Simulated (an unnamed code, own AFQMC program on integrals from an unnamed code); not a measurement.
# BSiH3 (singlet): AFQMC on the coupled-cluster ladder at distance Si1–B2 = 2.654 Å, cc-pVDZ, part 2 of 2

unnamed code, Gaussian basis, and an in-house AFQMC program on its integrals; all values are calculated; cc-pVDZ, frozen cores. Earlier steps stand in the parts before.

## Step 13: UHF

in.yaml

```yaml
crystal:
  periodic: [false, false, false]
  atoms:
    - {symbol: Si, position_ang: [-0.647685, -0.005599, 0.000546]}
    - {symbol: B, position_ang: [2.006215, 0.017343, -0.001693]}
    - {symbol: H, position_ang: [-1.169135, 1.391744, 0.003040]}
    - {symbol: H, position_ang: [-1.149922, -0.712653, 1.213936]}
    - {symbol: H, position_ang: [-1.152001, -0.709096, -1.214048]}
basis:
  gaussian: {orbitals: cc-pVDZ}
magnetization: {spin_polarized: true, initial_magnetization: 0}
hamiltonian: {xc: hf}
output: {orbitals: {seedname: orbitals}}
```

Started as:

```console
dft run in.yaml --threads 1 --pin off --events-out ev --progress --plain --max-ram 1382MiB
```

Output (excerpt; [...] marks lines left out):

```text
Functional definition: HF
  name "HF"
  cite "Fock, Z. Phys. 61, 126 (1930) doi:10.1007/BF01340294"
  parent pbe
[...]
444 factors; integrals over basis functions are off by at most 1.1e-3 eV
[...]
mean field -8576.68315794 eV, -315.1872925695 hartree, gradient 8.4e-6 eV, S^2 0.464501; 8 other end points of the search recorded, 0 dependent functions left out
reference -8576.68315794 eV, -315.1872925695 hartree; 11, 11 occupied and 36, 36 virtual orbitals, 444 factors
Total energy: -8576.68315794 eV, -315.1872925695 hartree
```

It took 2.1 s on 1 thread of Intel Xeon Platinum 8488C (Sapphire Rapids), shared host.

From the report: ⟨S²⟩ of the determinant 0.465 (pure singlet: 0.00).

## Step 14: CCSD(T) on UHF

Edit in.yaml of step 13 so:

```diff
@@ -11,3 +11,2 @@
 magnetization: {spin_polarized: true, initial_magnetization: 0}
-hamiltonian: {xc: hf}
-output: {orbitals: {seedname: orbitals}}
+correlation: {method: ccsd_t, electrons: outside_noble_gas, hamiltonian_folder: ham}
```

Same command.

Output (excerpt; [...] marks lines left out):

```text
Functional definition: HF
  name "HF"
  cite "Fock, Z. Phys. 61, 126 (1930) doi:10.1007/BF01340294"
  parent pbe
[...]
444 factors; integrals over basis functions are off by at most 1.1e-3 eV
[...]
mean field -8576.68315794 eV, -315.1872925697 hartree, gradient 1.0e-11 eV, S^2 0.464498; 12 other end points of the search recorded, 0 dependent functions left out
determinant -8576.68315794 eV, -315.1872925697 hartree, with singles and doubles -8582.23065216 eV, -315.3911592218 hartree
determinant -8576.02693364 eV, -315.1631767714 hartree, with singles and doubles -8581.02625030 eV, -315.3468982699 hartree
determinant -8576.54612919 eV, -315.1822568559 hartree, with singles and doubles -8582.31953539 eV, -315.3944256205 hartree
6 core orbitals not correlated: weight in the atoms' cores, before any rotation towards them, 1.000 or more for the frozen orbitals, at most 0.000 for the correlated occupied ones
reference -8576.68315794 eV, -315.1872925697 hartree; 5, 5 occupied and 36, 36 virtual orbitals, 444 factors
second order -4.06239642 eV of doubles, -0.00000000 eV of singles
cycle   1  -5.55188534 eV  change   -4.4e-3 eV  update   1.4e-2
[...]
cycle  13  -5.63054209 eV  change   -8.8e-6 eV  update   6.1e-6
perturbative correction -0.17103286 eV, -0.0062853417 hartree
Total energy: -8582.48473289 eV, -315.4004965165 hartree
```

It took 5.5 s on 1 thread of Intel Xeon Platinum 8488C (Sapphire Rapids), shared host.

From the report: ⟨S²⟩ of the determinant 0.464 (pure singlet: 0.00); correlation -5.8016 eV; T1 0.105; largest double amplitude 0.13.

This run also writes the integrals to the folder ham.

## Step 15: CCSDT(Q) on UHF

Edit in.yaml of step 14 so:

```diff
@@ -11,2 +11,2 @@
 magnetization: {spin_polarized: true, initial_magnetization: 0}
-correlation: {method: ccsd_t, electrons: outside_noble_gas, hamiltonian_folder: ham}
+correlation: {method: ccsdt_q, electrons: outside_noble_gas}
```

The command is unchanged.

Output (excerpt; [...] marks lines left out):

```text
Functional definition: HF
  name "HF"
  cite "Fock, Z. Phys. 61, 126 (1930) doi:10.1007/BF01340294"
  parent pbe
[...]
891 factors; integrals over basis functions are off by at most 1.7e-7 eV
[...]
mean field -8576.68318075 eV, -315.1872934080 hartree, gradient 5.0e-12 eV, S^2 0.464502; 12 other end points of the search recorded, 0 dependent functions left out
determinant -8576.68318075 eV, -315.1872934080 hartree, with singles and doubles -8582.23064979 eV, -315.3911591350 hartree
determinant -8576.02696592 eV, -315.1631779579 hartree, with singles and doubles -8581.02626541 eV, -315.3468988254 hartree
determinant -8576.54614903 eV, -315.1822575851 hartree, with singles and doubles -8582.31953895 eV, -315.3944257512 hartree
6 core orbitals not correlated: weight in the atoms' cores, before any rotation towards them, 1.000 or more for the frozen orbitals, at most 0.000 for the correlated occupied ones
reference -8576.68318075 eV, -315.1872934080 hartree; 5, 5 occupied and 36, 36 virtual orbitals, 891 factors
second order -4.06243470 eV of doubles, -0.00000000 eV of singles
cycle   1  -4.92206781 eV  change   -8.6e-1 eV  update   9.5e-2
[...]
cycle  26  -5.83552560 eV  change   -3.8e-7 eV  update   3.8e-7
perturbative correction -0.00966986 eV, -0.0003553607 hartree
Total energy: -8582.52837621 eV, -315.4021003790 hartree
```

Wall time 41 s (1 thread of Intel Xeon Platinum 8488C (Sapphire Rapids), shared host); peak memory 0.41 GiB.

From the report: ⟨S²⟩ of the determinant 0.465 (pure singlet: 0.00); correlation -5.8452 eV; T1 0.108; largest double amplitude 0.15.

## Step 16: Phaseless AFQMC, CISD trial on UHF

It reads the integrals that the CCSD(T) run on this determinant wrote.

Started as:

```console
afqmc ham --method phaseless --trial cisd --walkers 60 --populations 1 --least-time 40 --time-step 0.005 --steps-per-block 50 --equilibration-blocks 28 --max-blocks 300 --target-error 0.00038 --factor-cut 1e-05 --start spin_pure --seed 7243 --release-times 0.24,0.51,0.99,1.62,2.4 --release-step 0.03 --release-every 4 --taylor-order 6
```

Output:

```text
orbitals 41  electrons 5 5  factors 301 of 444
reference energy -315.18729257 Eh
CCSD correlation -0.20691789 Eh in 17 cycles, weight of the determinant in the CISD state 0.6768
energy of the start -315.359657 Eh
 block  time / (1/Eh)  mean weight  energy / Eh
     1     0.250  1.0024  -315.370950
     2     0.500  0.9988  -315.383476
     3     0.750  0.9996  -315.386153
     4     1.000  0.9987  -315.391386
     5     1.250  1.0014  -315.392521
     6     1.500  1.0003  -315.396997
     7     1.750  0.9998  -315.390408
     8     2.000  1.0008  -315.393988
     9     2.250  0.9994  -315.395787
    10     2.500  0.9994  -315.395898
    17     4.250  1.0007  -315.405624
    25     6.250  1.0009  -315.398410
    33     8.250  0.9995  -315.401035
    41    10.250  1.0009  -315.399707
    49    12.250  1.0007  -315.401534
    57    14.250  0.9988  -315.395522
    65    16.250  1.0011  -315.393742
    73    18.250  1.0015  -315.404905
    81    20.250  1.0023  -315.400989
    89    22.250  1.0002  -315.401483
    97    24.250  0.9976  -315.399911
   105    26.250  1.0005  -315.397736
   113    28.250  1.0009  -315.404178
   121    30.250  1.0008  -315.409602
   129    32.250  1.0003  -315.407786
   137    34.250  1.0027  -315.408909
   145    36.250  0.9984  -315.397211
   153    38.250  1.0007  -315.393270
   161    40.250  0.9997  -315.393931
   169    42.250  1.0010  -315.398495
   177    44.250  1.0007  -315.403680
   185    46.250  0.9998  -315.408241
   193    48.250  0.9987  -315.404797
   201    50.250  0.9998  -315.404506
   209    52.250  1.0004  -315.407585
   217    54.250  0.9999  -315.402479
   225    56.250  1.0004  -315.404279
   233    58.250  0.9998  -315.399557
   241    60.250  0.9970  -315.404388
   249    62.250  1.0000  -315.403509
   257    64.250  0.9981  -315.403788
   265    66.250  1.0002  -315.403602
   273    68.250  0.9992  -315.405322
   281    70.250  0.9995  -315.401106
   289    72.250  1.0004  -315.402052
   297    74.250  0.9992  -315.401986
   305    76.250  0.9968  -315.408148
   313    78.250  0.9998  -315.392412
   321    80.250  0.9999  -315.391261
blocks merged  error / Eh  count
     1  0.000322  300
     2  0.000418  150
     4  0.000539  75
     8  0.000669  37
    16  0.000811  18
    32  0.000798  9
released: time / (1/Eh)  energy / Eh  error  mean overlap
  0.24  -315.401446  0.000776  0.9944
  0.51  -315.401667  0.000718  0.9962
  0.99  -315.401468  0.000670  1.0065
  1.62  -315.402897  0.000782  1.0038
  2.40  -315.402057  0.000894  1.0020
energy -315.401012 +/- 0.000811 Eh
```

Hardware: 1 thread of Intel Xeon Platinum 8488C (Sapphire Rapids), shared host.

Energy -8582.4987 ± 0.0221 eV. Caveats: constraint bias not in the error; error above the target.

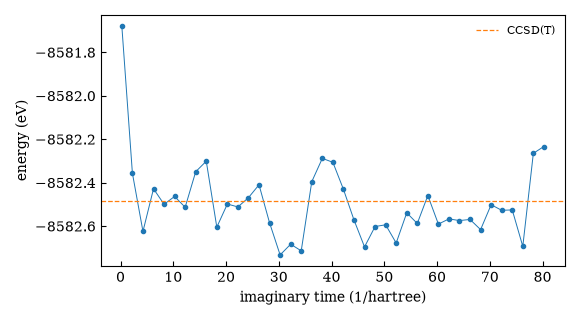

Block energies along the walk.

## Step 17: Phaseless AFQMC, single-determinant trial on UHF (settings varied)

It reads the integrals that the CCSD(T) run on this determinant wrote.

Started as:

```console
afqmc ham --method phaseless --trial hf --walkers 160 --populations 1 --least-time 40 --time-step 0.02 --steps-per-block 50 --equilibration-blocks 6 --max-blocks 40 --target-error 0.00076 --factor-cut 1e-06 --start spin_pure --seed 5313 --taylor-order 8
```

Output:

```text
orbitals 41  electrons 5 5  factors 345 of 444
reference energy -315.18729257 Eh
CCSD correlation -0.20691869 Eh in 17 cycles, weight of the determinant in the CISD state 0.6768
energy of the start -315.191018 Eh
 block  time / (1/Eh)  mean weight  energy / Eh
     1     1.000  1.0085  -315.345470
     2     2.000  0.9991  -315.379328
     3     3.000  1.0027  -315.381272
     4     4.000  1.0003  -315.382694
     5     5.000  1.0003  -315.400853
     6     6.000  0.9990  -315.417438
     7     7.000  0.9971  -315.405298
     8     8.000  0.9945  -315.401896
     9     9.000  0.9979  -315.402616
    10    10.000  0.9967  -315.405955
    11    11.000  0.9958  -315.395813
    12    12.000  1.0039  -315.391376
    13    13.000  1.0005  -315.407086
    14    14.000  1.0016  -315.399590
    15    15.000  0.9963  -315.400152
    16    16.000  1.0046  -315.421272
    17    17.000  0.9909  -315.383626
    18    18.000  0.9993  -315.394773
    19    19.000  1.0058  -315.415639
    20    20.000  1.0012  -315.406065
    21    21.000  1.0000  -315.395721
    22    22.000  0.9998  -315.408966
    23    23.000  0.9997  -315.414593
    24    24.000  0.9942  -315.390423
    25    25.000  1.0020  -315.408745
    26    26.000  0.9997  -315.397248
    27    27.000  1.0076  -315.396893
    28    28.000  1.0059  -315.391901
    29    29.000  1.0014  -315.388627
    30    30.000  1.0026  -315.381825
    31    31.000  0.9903  -315.398612
    32    32.000  1.0022  -315.391027
    33    33.000  1.0020  -315.392040
    34    34.000  1.0000  -315.406247
    35    35.000  0.9993  -315.389345
    36    36.000  1.0001  -315.404532
    37    37.000  0.9898  -315.401755
    38    38.000  0.9993  -315.389000
    39    39.000  0.9853  -315.368178
    40    40.000  0.9976  -315.396625
    41    41.000  0.9948  -315.386679
    42    42.000  0.9992  -315.415949
    43    43.000  0.9977  -315.407580
    44    44.000  0.9976  -315.402295
    45    45.000  1.0045  -315.388342
    46    46.000  1.0029  -315.401030
blocks merged  error / Eh  count
     1  0.001657  40
     2  0.001691  20
     4  0.001646  10
energy -315.398648 +/- 0.001691 Eh
```

Energy -8582.4344 ± 0.0460 eV. The run doesn't count as converged. Caveats: constraint bias not in the error; error not settled; error above the target.

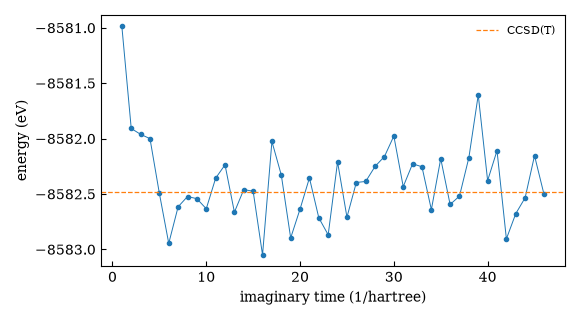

Block energies along the walk.

## Step 18: AFQMC on the ladder

On the RHF determinant, counted from CCSDT(Q) (a yardstick, not exact):

```tsv
level	energy (eV)	from CCSDT(Q) (kcal/mol)	statistical error (kcal/mol)
HF	-8576.5461	+137.94	
MP2	-8580.9076	+37.36	
CCSD	-8582.3192	+4.81	
CCSD(T)	-8582.4815	+1.07	
CCSDT(Q)	-8582.5278	0.00	
Phaseless AFQMC, CISD trial, step 0.005, 60 walkers	-8582.4955	+0.74	0.26
```

On the UHF determinant, counted from CCSDT(Q) (a yardstick, not exact):

```tsv
level	energy (eV)	from CCSDT(Q) (kcal/mol)	statistical error (kcal/mol)
HF	-8576.6832	+134.79	
MP2	-8580.7456	+41.11	
CCSD	-8582.3137	+4.95	
CCSD(T)	-8582.4847	+1.01	
CCSDT(Q)	-8582.5284	0.00	
Phaseless AFQMC, CISD trial, step 0.005, 60 walkers	-8582.4987	+0.68	0.51
```

The functionals' totals stand on their own zeros and serve differences with other points: PBE -8591.832 eV; r2SCAN -8595.902 eV; PBE0 -8592.821 eV; B3LYP -8598.107 eV; wB97M-V -8596.108 eV; B2PLYP -8592.851 eV.

## Step 19: What came out

The summary covers parts 1 to 2.

```
                                        quantity                  value
                    CCSD(T) on RHF from CCSDT(Q)         +1.07 kcal/mol
Phaseless AFQMC, CISD trial on RHF from CCSDT(Q)  +0.74 ± 0.26 kcal/mol
                    CCSD(T) on UHF from CCSDT(Q)         +1.01 kcal/mol
Phaseless AFQMC, CISD trial on UHF from CCSDT(Q)  +0.68 ± 0.51 kcal/mol
```

On RHF the phaseless walk with the CISD trial lies +0.74 kcal/mol from CCSDT(Q), within three error bars. On UHF the phaseless walk with the CISD trial lies +0.68 kcal/mol from CCSDT(Q), within three error bars. Error bars are statistical and leave out the constraint, the time step and what remains of the start.
